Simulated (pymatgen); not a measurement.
# X-ray powder lines of NiS₂

Vaesite (NiS₂) in the cubic space group Pa3̄, with a = 5.687 Å. This is a computed pattern, not a measured one: kinematic X-ray intensities for Co Kα₁ radiation (1.7890 Å) from 5° to 70°, with the atoms at rest and neutral spherical atoms. Lines under 0.5 % of the strongest are left out.

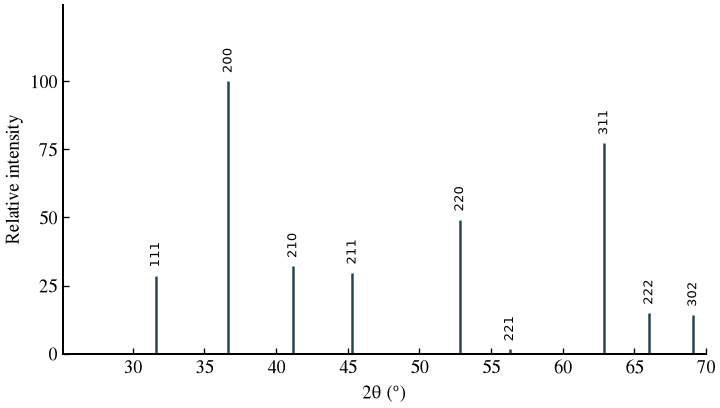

The strongest line is (200) at 2θ = 36.67°, which by Bragg's law belongs to a spacing of 2.844 Å. The next strongest, (311) at 62.88°, reaches 77 % of it. Six lines reach a fifth of the strongest: (111), (200), (210), (211), (220) and (311). The first line, (111) at 31.62°, comes from the widest-spaced planes that reflect noticeably, 3.284 Å apart.

| 2θ (°) | d (Å) | hkl | planes | relative intensity |
| --- | --- | --- | --- | --- |
| 31.62 | 3.284 | 111 | 8 | 29 |
| 36.67 | 2.844 | 200 | 6 | 100 |
| 41.18 | 2.543 | 210 | 12 | 32 |
| 45.32 | 2.322 | 211 | 24 | 30 |
| 52.83 | 2.011 | 220 | 12 | 49 |
| 56.31 | 1.896 | 221 | 24 | 2 |
| 62.88 | 1.715 | 311 | 24 | 77 |
| 66.03 | 1.642 | 222 | 8 | 15 |
| 69.09 | 1.577 | 302 | 12 | 14 |

Run time: 1.5 s on 1 thread of Arm Neoverse V1, shared host (pymatgen, X-ray powder pattern, NiS2).
